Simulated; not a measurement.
# Molecular dynamics, with input and output: C2H8AlN

The run: molecular dynamics of C2H8AlN. Method and program: RKS PBE-D4/def2-SVP.

Figures and captions count atoms from 1; the log counts them from 0 in places.

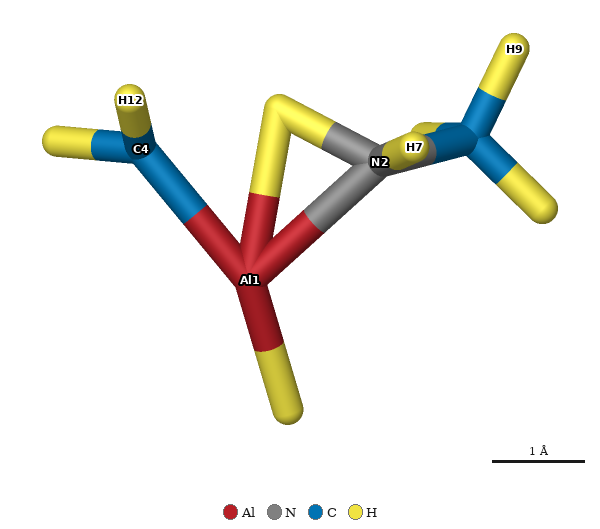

*The structure as given in the input (stick view, seen at a tilt; atoms are numbered from 1 in the order of the input). Sticks mark near contacts.*

**The input**
```yaml
crystal:
  periodic: [false, false, false]
  atoms:
    - {symbol: Al, position_ang: [-1.157127, 0.192167, 0.877431]}
    - {symbol: N, position_ang: [0.539083, -0.528406, 0.267772]}
    - {symbol: C, position_ang: [0.589813, -1.260799, -0.990452]}
    - {symbol: C, position_ang: [-0.448208, 1.878459, 0.581920]}
    - {symbol: H, position_ang: [0.449549, 0.713148, 0.041245]}
    - {symbol: H, position_ang: [-2.410367, -0.777873, 0.868377]}
    - {symbol: H, position_ang: [1.264855, -0.830922, 0.905340]}
    - {symbol: H, position_ang: [-0.072055, -0.769787, -1.711623]}
    - {symbol: H, position_ang: [1.596526, -1.259710, -1.417158]}
    - {symbol: H, position_ang: [0.254602, -2.296249, -0.886944]}
    - {symbol: H, position_ang: [-1.008515, 2.755852, 0.262313]}
    - {symbol: H, position_ang: [0.401943, 2.184220, 1.201779]}
basis:
  gaussian: {orbitals: def2-SVP}
hamiltonian: {xc: pbe, dispersion: d4}
md: {n_steps: 30, timestep: 0.5, temperature: 700, ensemble: nve, seed: 194, initial_velocities: maxwell_boltzmann}
```

Hardware: 4 threads of Intel Xeon @ 2.50GHz, 180 GiB of memory available, shared host.

Launch command:
```bash
dft run in.yaml --threads 4 --pin off --events-out ev --progress --plain --max-ram 9574MiB
```

**The program's output**
```
Functional definition: PBE
  name "PBE"
  cite "Perdew, Burke & Ernzerhof, Phys. Rev. Lett. 77, 3865 (1996) doi:10.1103/PhysRevLett.77.3865"
  parent pbe
  parameter kappa = 0.804
  parameter beta = 0.06672455060314922
  exchange = pbe_x(kappa = kappa, mu = beta*pi^2/3)
  correlation = pbe_c(beta = beta)
1145 factors; their error is unknown
mean field evaluation 1: about -10258.2966 eV, gradient 8.2e1 eV
mean field evaluation 2: about -10194.3666 eV, gradient 1.5e2 eV
mean field evaluation 4: about -10275.2912 eV, gradient 1.4e1 eV
mean field evaluation 8: about -10275.7485 eV, gradient 1.1e-1 eV
mean field evaluation 16: about -10275.6875 eV, gradient 2.6e-3 eV
mean field -10275.68745618 eV, -377.6245489035 hartree, gradient 2.1e-5 eV, S^2 0.000000; 0 other end points of the search recorded, 0 dependent functions left out
the calculation of the forces begins
reference -10275.68749538 eV, -377.6245503440 hartree; 20, 20 occupied and 80, 80 virtual orbitals, 1145 factors
md step     0: t =     0.00 fs  T =   700.0 K  F+E_penalty+E_count = -10275.89792065 eV  E_kin = 0.904820 eV  conserved = -10274.99310065 eV  (30 SCF iters)
these checks for a lower state are left out or cut short: starts, cluster_reference, orbital_swaps, neighbouring_geometries, increment
1145 factors; their error is unknown
mean field -10275.66957279 eV, -377.6238917009 hartree, gradient 1.3e-5 eV, S^2 0.000000; 0 other end points of the search recorded, 0 dependent functions left out
the calculation of the forces begins
reference -10275.66961199 eV, -377.6238931415 hartree; 20, 20 occupied and 80, 80 virtual orbitals, 1145 factors
md step     1: t =     0.50 fs  T =   686.4 K  F+E_penalty+E_count = -10275.87990704 eV  E_kin = 0.887200 eV  conserved = -10274.99270705 eV  (32 SCF iters, 3 dispersion substeps)
[... from here on the SCF iterations and repeated set-up lines of each step are left out, up to the last step ...]
md step     2: t =     1.00 fs  T =   649.6 K  F+E_penalty+E_count = -10275.83149588 eV  E_kin = 0.839736 eV  conserved = -10274.99175987 eV  (31 SCF iters, 3 dispersion substeps)
md step     3: t =     1.50 fs  T =   600.5 K  F+E_penalty+E_count = -10275.76686623 eV  E_kin = 0.776163 eV  conserved = -10274.99070328 eV  (32 SCF iters, 3 dispersion substeps)
md step     4: t =     2.00 fs  T =   550.9 K  F+E_penalty+E_count = -10275.70206617 eV  E_kin = 0.712103 eV  conserved = -10274.98996271 eV  (31 SCF iters, 3 dispersion substeps)
md step     5: t =     2.50 fs  T =   509.7 K  F+E_penalty+E_count = -10275.64857029 eV  E_kin = 0.658840 eV  conserved = -10274.98973052 eV  (33 SCF iters, 3 dispersion substeps)
md step     6: t =     3.00 fs  T =   479.9 K  F+E_penalty+E_count = -10275.61022581 eV  E_kin = 0.620306 eV  conserved = -10274.98992022 eV  (33 SCF iters, 3 dispersion substeps)
md step     7: t =     3.50 fs  T =   459.6 K  F+E_penalty+E_count = -10275.58434502 eV  E_kin = 0.594053 eV  conserved = -10274.99029237 eV  (33 SCF iters, 3 dispersion substeps)
md step     8: t =     4.00 fs  T =   444.5 K  F+E_penalty+E_count = -10275.56518565 eV  E_kin = 0.574555 eV  conserved = -10274.99063035 eV  (33 SCF iters, 3 dispersion substeps)
md step     9: t =     4.50 fs  T =   430.5 K  F+E_penalty+E_count = -10275.54726471 eV  E_kin = 0.556427 eV  conserved = -10274.99083748 eV  (33 SCF iters, 3 dispersion substeps)
md step    10: t =     5.00 fs  T =   414.7 K  F+E_penalty+E_count = -10275.52700925 eV  E_kin = 0.536087 eV  conserved = -10274.99092218 eV  (33 SCF iters, 3 dispersion substeps)
md step    11: t =     5.50 fs  T =   396.0 K  F+E_penalty+E_count = -10275.50285115 eV  E_kin = 0.511927 eV  conserved = -10274.99092439 eV  (33 SCF iters, 3 dispersion substeps)
md step    12: t =     6.00 fs  T =   374.4 K  F+E_penalty+E_count = -10275.47478993 eV  E_kin = 0.483941 eV  conserved = -10274.99084890 eV  (33 SCF iters, 3 dispersion substeps)
md step    13: t =     6.50 fs  T =   351.0 K  F+E_penalty+E_count = -10275.44438621 eV  E_kin = 0.453739 eV  conserved = -10274.99064722 eV  (33 SCF iters, 3 dispersion substeps)
md step    14: t =     7.00 fs  T =   328.9 K  F+E_penalty+E_count = -10275.41542636 eV  E_kin = 0.425163 eV  conserved = -10274.99026338 eV  (33 SCF iters, 3 dispersion substeps)
md step    15: t =     7.50 fs  T =   313.2 K  F+E_penalty+E_count = -10275.39456798 eV  E_kin = 0.404844 eV  conserved = -10274.98972427 eV  (33 SCF iters, 3 dispersion substeps)
md step    16: t =     8.00 fs  T =   310.6 K  F+E_penalty+E_count = -10275.39066078 eV  E_kin = 0.401448 eV  conserved = -10274.98921327 eV  (32 SCF iters, 3 dispersion substeps)
md step    17: t =     8.50 fs  T =   327.0 K  F+E_penalty+E_count = -10275.41176504 eV  E_kin = 0.422726 eV  conserved = -10274.98903903 eV  (33 SCF iters, 3 dispersion substeps)
md step    18: t =     9.00 fs  T =   364.4 K  F+E_penalty+E_count = -10275.46047937 eV  E_kin = 0.471019 eV  conserved = -10274.98945987 eV  (31 SCF iters, 3 dispersion substeps)
md step    19: t =     9.50 fs  T =   417.6 K  F+E_penalty+E_count = -10275.53021861 eV  E_kin = 0.539753 eV  conserved = -10274.99046590 eV  (32 SCF iters, 3 dispersion substeps)
md step    20: t =    10.00 fs  T =   474.9 K  F+E_penalty+E_count = -10275.60556026 eV  E_kin = 0.613846 eV  conserved = -10274.99171458 eV  (31 SCF iters, 3 dispersion substeps)
md step    21: t =    10.50 fs  T =   522.1 K  F+E_penalty+E_count = -10275.66751586 eV  E_kin = 0.674814 eV  conserved = -10274.99270144 eV  (31 SCF iters, 3 dispersion substeps)
md step    22: t =    11.00 fs  T =   547.9 K  F+E_penalty+E_count = -10275.70119513 eV  E_kin = 0.708157 eV  conserved = -10274.99303851 eV  (31 SCF iters, 3 dispersion substeps)
md step    23: t =    11.50 fs  T =   548.6 K  F+E_penalty+E_count = -10275.70173114 eV  E_kin = 0.709083 eV  conserved = -10274.99264803 eV  (31 SCF iters, 3 dispersion substeps)
md step    24: t =    12.00 fs  T =   529.0 K  F+E_penalty+E_count = -10275.67552426 eV  E_kin = 0.683748 eV  conserved = -10274.99177618 eV  (30 SCF iters, 3 dispersion substeps)
md step    25: t =    12.50 fs  T =   499.5 K  F+E_penalty+E_count = -10275.63655357 eV  E_kin = 0.645717 eV  conserved = -10274.99083687 eV  (30 SCF iters, 3 dispersion substeps)
md step    26: t =    13.00 fs  T =   471.8 K  F+E_penalty+E_count = -10275.60008135 eV  E_kin = 0.609906 eV  conserved = -10274.99017506 eV  (32 SCF iters, 3 dispersion substeps)
md step    27: t =    13.50 fs  T =   454.4 K  F+E_penalty+E_count = -10275.57726851 eV  E_kin = 0.587364 eV  conserved = -10274.98990486 eV  (32 SCF iters, 3 dispersion substeps)
md step    28: t =    14.00 fs  T =   451.2 K  F+E_penalty+E_count = -10275.57311590 eV  E_kin = 0.583172 eV  conserved = -10274.98994417 eV  (33 SCF iters, 3 dispersion substeps)
md step    29: t =    14.50 fs  T =   462.0 K  F+E_penalty+E_count = -10275.58733682 eV  E_kin = 0.597146 eV  conserved = -10274.99019123 eV  (33 SCF iters, 3 dispersion substeps)
these checks for a lower state are left out or cut short: starts, cluster_reference, orbital_swaps, neighbouring_geometries, increment
1145 factors; their error is unknown
mean field -10275.40979150 eV, -377.6143449146 hartree, gradient 8.4e-6 eV, S^2 0.000000; 0 other end points of the search recorded, 0 dependent functions left out
the calculation of the forces begins
reference -10275.40983090 eV, -377.6143463628 hartree; 20, 20 occupied and 80, 80 virtual orbitals, 1145 factors
1145 factors; their error is unknown
mean field evaluation 256: about -10191.9807 eV, gradient 1.4e2 eV
mean field -10275.40979150 eV, -377.6143449146 hartree, gradient 1.7e-5 eV, S^2 0.000000; 1 other end points of the search recorded, 0 dependent functions left out
the calculation of the forces begins
reference -10275.40983090 eV, -377.6143463628 hartree; 20, 20 occupied and 80, 80 virtual orbitals, 1145 factors
md step    30: t =    15.00 fs  T =   483.7 K  F+E_penalty+E_count = -10275.61580439 eV  E_kin = 0.625184 eV  conserved = -10274.99062003 eV  (29 SCF iters, 3 dispersion substeps)
```

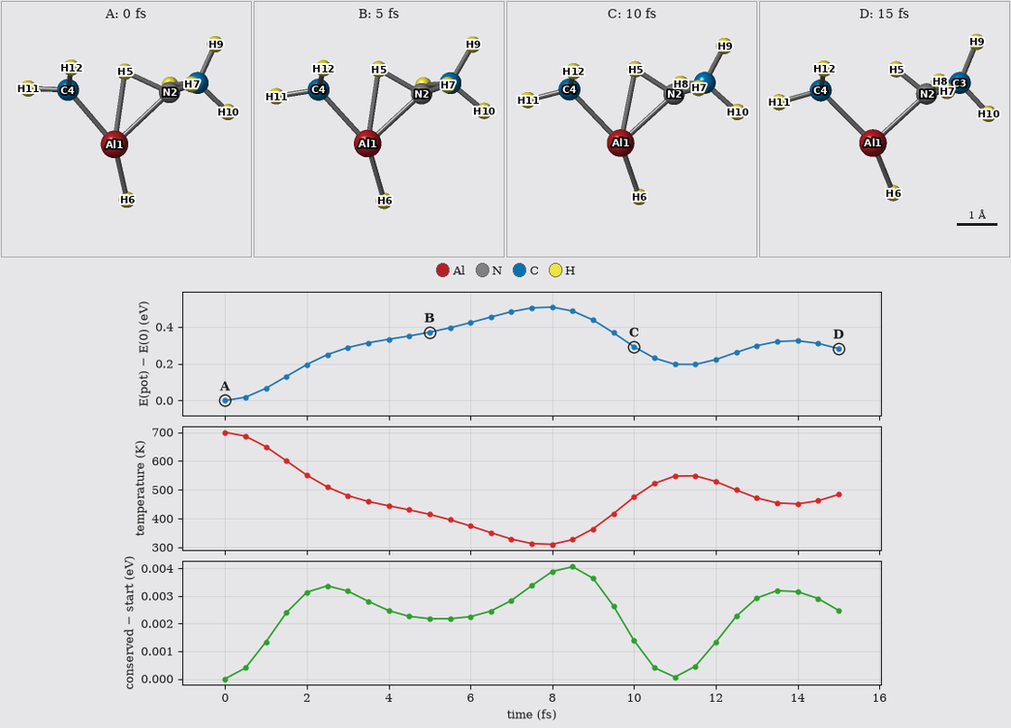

*Frames of the molecular dynamics (ball-and-stick, seen at a tilt) above the curves, on which the letters mark them.*

The trajectory kept here has 31 frames over 15 fs. The temperature starts at 700 K, ranges from 311 to 700 K and averages 449 K over the second half. The potential energy ends 0.282 eV above its first value. The conserved quantity stays within 0.0041 eV. After an unweighted best fit of the last frame on the first, the root-mean-square displacement is 0.24 Å, and H11 has moved furthest (0.47 Å).

```
Total energy: -10275.61584380 eV, -377.6219171970 hartree
Atom 0 at    -1.120712     0.207013     0.882009 Å, force    -1.268477     2.039240     0.548568 eV/Å
Atom 1 at     0.459436    -0.536292     0.202863 Å, force     1.358189    -2.703885     0.187104 eV/Å
Atom 2 at     0.632866    -1.366862    -1.006472 Å, force     1.500329     0.345911     0.091549 eV/Å
Atom 3 at    -0.501906     2.008044     0.620991 Å, force     0.539684    -0.183609     1.696931 eV/Å
Atom 4 at     0.637314     0.423513    -0.026956 Å, force     1.017882     2.139756    -0.488975 eV/Å
Atom 5 at    -2.204628    -0.892706     0.730110 Å, force    -0.697663    -0.456774    -0.127260 eV/Å
Atom 6 at     1.085740    -0.838498     0.987189 Å, force    -0.146364     0.103728    -0.762363 eV/Å
Atom 7 at     0.075057    -1.028302    -1.884130 Å, force    -0.541155     0.650055    -0.016716 eV/Å
Atom 8 at     1.727456    -1.301659    -1.321992 Å, force    -0.847493    -0.596406     0.241347 eV/Å
Atom 9 at     0.267709    -2.369938    -0.803837 Å, force     0.190036    -0.781437     0.085472 eV/Å
Atom 10 at    -1.233342     2.836797     0.731455 Å, force    -0.089368     0.029599    -0.087471 eV/Å
Atom 11 at     0.380105     2.321374     1.356239 Å, force    -1.015598    -0.586179    -1.368187 eV/Å
Dipole moment:     0.646807    -0.868988    -0.196499 e Å
```

**Trajectory as extended XYZ (Å, eV, eV/Å), 8 of the 31 frames kept, from step=0 to step=30**
```
12
Properties=species:S:1:pos:R:3:forces:R:3 step=0 time_fs=0.0 energy=-10275.89792 temperature=700.0
Al   -1.1571    0.1922    0.8774   -0.4310  -0.0391   0.3343
N     0.5391   -0.5284    0.2678   -0.1347  -0.0108  -0.2797
C     0.5898   -1.2608   -0.9905    0.0241   0.1450   0.3352
C    -0.4482    1.8785    0.5819   -0.0462  -0.2539  -0.2386
H     0.4495    0.7131    0.0412    0.0874   0.2129  -0.0404
H    -2.4104   -0.7779    0.8684   -0.1556  -0.1341  -0.0487
H     1.2649   -0.8309    0.9053    0.5118  -0.2185   0.4549
H    -0.0721   -0.7698   -1.7116   -0.3487   0.2329  -0.3968
H     1.5965   -1.2597   -1.4172    0.5357  -0.0273  -0.2640
H     0.2546   -2.2962   -0.8869   -0.1725  -0.5661   0.0047
H    -1.0085    2.7559    0.2623   -0.3202   0.5122  -0.1476
H     0.4019    2.1842    1.2018    0.4500   0.1467   0.2867
12
Properties=species:S:1:pos:R:3:forces:R:3 step=4 time_fs=2.0 energy=-10275.70207 temperature=550.9
Al   -1.1456    0.1929    0.8760   -1.0166  -0.1663   0.4003
N     0.5131   -0.5342    0.2488    1.5173   0.0564   1.2442
C     0.5896   -1.2638   -0.9805    1.8864   0.0123  -0.1396
C    -0.4567    1.9010    0.5816    1.8965  -0.8861   1.1818
H     0.4810    0.7169    0.0382   -0.0442  -0.0754  -0.0609
H    -2.4150   -0.8326    0.8520    0.2508   0.2350  -0.0297
H     1.2777   -0.8844    0.8746   -0.6357   0.4174  -0.1303
H    -0.0561   -0.7919   -1.6888   -0.7795   0.4735  -1.2539
H     1.6508   -1.3115   -1.3709   -0.5602   0.3065  -0.0565
H     0.3133   -2.2885   -0.8557   -0.6877  -1.4139   0.0653
H    -1.0642    2.7417    0.3355   -0.6665   1.3095  -0.3215
H     0.4428    2.1970    1.2664   -1.1608  -0.2687  -0.8991
12
Properties=species:S:1:pos:R:3:forces:R:3 step=9 time_fs=4.5 energy=-10275.54726 temperature=430.5
Al   -1.1332    0.1934    0.8750   -1.5300  -0.1111   0.4282
N     0.4866   -0.5410    0.2298    2.2879   0.4877   1.8981
C     0.5970   -1.2682   -0.9694    1.0966  -1.3859  -1.6378
C    -0.4597    1.9260    0.5861    0.8634   0.1048   1.0498
H     0.5173    0.7165    0.0312   -0.2184  -0.3703  -0.0664
H    -2.4069   -0.8876    0.8299    0.5045   0.5125  -0.0020
H     1.2610   -0.9287    0.8320   -0.8542   0.7036   0.0792
H    -0.0706   -0.7999   -1.7197    0.1713  -0.2918  -0.4261
H     1.6889   -1.3590   -1.3171   -0.9785   0.5864  -0.1248
H     0.3522   -2.3426   -0.8152   -0.5580   0.0281  -0.2050
H    -1.1606    2.7822    0.4131    0.5254  -0.0948   0.0441
H     0.4349    2.2004    1.3012   -1.3099  -0.1692  -1.0374
12
Properties=species:S:1:pos:R:3:forces:R:3 step=13 time_fs=6.5 energy=-10275.44439 temperature=351.0
Al   -1.1257    0.1937    0.8749   -1.7320   0.1813   0.4132
N     0.4721   -0.5449    0.2203    1.6164   1.1517   1.1962
C     0.6071   -1.2763   -0.9660   -0.4811  -2.1236  -2.3334
C    -0.4589    1.9459    0.5934   -1.1900   0.2550   0.1110
H     0.5376    0.7012    0.0228   -0.2528  -0.5628  -0.0446
H    -2.3799   -0.9108    0.8122    0.4714   0.5358   0.0107
H     1.2138   -0.9359    0.8020    0.1165   0.3316   0.9636
H    -0.0787   -0.8155   -1.7659    0.8865  -0.7587   0.4496
H     1.6805   -1.3730   -1.2796   -0.3229   0.5638  -0.3964
H     0.3587   -2.3908   -0.7905   -0.3500   1.0981  -0.4047
H    -1.2202    2.8169    0.4751    1.2478  -0.9467   0.0903
H     0.3755    2.1962    1.2870   -0.0097   0.2745  -0.0555
12
Properties=species:S:1:pos:R:3:forces:R:3 step=17 time_fs=8.5 energy=-10275.41177 temperature=327.0
Al   -1.1206    0.1943    0.8754   -1.7617   0.6695   0.4333
N     0.4621   -0.5458    0.2139    1.0781   1.4934   0.3347
C     0.6157   -1.2910   -0.9697   -1.5167  -2.0252  -1.9396
C    -0.4619    1.9664    0.6009   -2.7864  -0.5896  -0.9838
H     0.5488    0.6643    0.0128   -0.1049  -0.7470   0.0069
H    -2.3354   -0.9140    0.7947    0.2390   0.3738   0.0029
H     1.1704   -0.9303    0.8078    0.7902   0.0180   1.4236
H    -0.0553   -0.8583   -1.7972    0.8411  -0.6333   0.6155
H     1.6611   -1.3660   -1.2574    0.7312   0.3650  -0.6783
H     0.3517   -2.4002   -0.7807   -0.2168   1.1190  -0.4095
H    -1.2350    2.8184    0.5400    1.0220  -0.7679  -0.0506
H     0.3175    2.2027    1.2721    1.6850   0.7241   1.2450
12
Properties=species:S:1:pos:R:3:forces:R:3 step=21 time_fs=10.5 energy=-10275.66752 temperature=522.1
Al   -1.1181    0.1958    0.8765   -1.6689   1.2769   0.5343
N     0.4554   -0.5428    0.2088    1.7971   0.7445   0.4677
C     0.6200   -1.3120   -0.9795   -0.5878  -1.1749  -0.8157
C    -0.4729    1.9849    0.6059   -1.2317  -1.5571  -0.2065
H     0.5567    0.5993    0.0029    0.2514  -0.7265   0.0323
H    -2.2822   -0.9035    0.7773   -0.1472   0.0484  -0.0331
H     1.1522   -0.9216    0.8632    0.0359   0.3886   0.4333
H    -0.0020   -0.9237   -1.8075    0.0245   0.0316  -0.0785
H     1.6665   -1.3452   -1.2600    0.8032   0.1169  -0.5958
H     0.3359   -2.3700   -0.7859   -0.2147   0.0500  -0.1785
H    -1.2137    2.7937    0.6031   -0.1744   0.4168  -0.1463
H     0.3161    2.2342    1.2981    1.1126   0.3848   0.5867
12
Properties=species:S:1:pos:R:3:forces:R:3 step=26 time_fs=13.0 energy=-10275.60008 temperature=471.8
Al   -1.1182    0.2004    0.8790   -1.4540   1.9317   0.6482
N     0.4540   -0.5369    0.2043    2.1837  -1.4925   0.7744
C     0.6239   -1.3428   -0.9949    1.9291   0.3887   0.3876
C    -0.4909    2.0010    0.6119    1.3019  -1.7328   1.3533
H     0.5827    0.4865   -0.0089    0.8434   0.7270  -0.2127
H    -2.2256   -0.8894    0.7534   -0.6136  -0.3819  -0.1033
H     1.1287   -0.8891    0.9498   -0.6615   0.6205  -0.8955
H     0.0608   -0.9998   -1.8302   -0.9823   0.8627  -1.0080
H     1.7076   -1.3146   -1.2920   -0.4374  -0.3015  -0.0507
H     0.3037   -2.3384   -0.7997   -0.2797  -1.5706   0.2209
H    -1.2013    2.7900    0.6754   -1.1464   1.3366  -0.0142
H     0.3636    2.2901    1.3526   -0.6831  -0.3880  -1.0999
12
Properties=species:S:1:pos:R:3:forces:R:3 step=30 time_fs=15.0 energy=-10275.61580 temperature=483.7
Al   -1.1207    0.2070    0.8820   -1.2685   2.0392   0.5486
N     0.4594   -0.5363    0.2029    1.3582  -2.7039   0.1871
C     0.6329   -1.3669   -1.0065    1.5003   0.3459   0.0915
C    -0.5019    2.0080    0.6210    0.5397  -0.1836   1.6969
H     0.6373    0.4235   -0.0270    1.0179   2.1398  -0.4890
H    -2.2046   -0.8927    0.7301   -0.6977  -0.4568  -0.1273
H     1.0857   -0.8385    0.9872   -0.1464   0.1037  -0.7624
H     0.0751   -1.0283   -1.8841   -0.5412   0.6501  -0.0167
H     1.7275   -1.3017   -1.3220   -0.8475  -0.5964   0.2413
H     0.2677   -2.3699   -0.8038    0.1900  -0.7814   0.0855
H    -1.2333    2.8368    0.7315   -0.0894   0.0296  -0.0875
H     0.3801    2.3214    1.3562   -1.0156  -0.5862  -1.3682
```

**Summary**

- outcome: finished
- mean temperature over the second half: 449 K
- trajectory: 30 steps, 15 fs
- ensemble: nve
- temperature in the input: 700 K
- time step: 0.5 fs
- potential energy (last step): −10275.6158 eV
- mean-field energy (last step): −10275.4098 eV
- dispersion energy (last step): −0.2060 eV
- SCF solution under orbital rotations (last step): stable
- largest force (length of the vector) (last step): 3.032 eV/Å
- dipole moment (last step): 5.29 D
- wall time: 62 s (CPU time 3.4 min)
- peak memory: 0.48 GiB

So short a trajectory is not equilibrated.
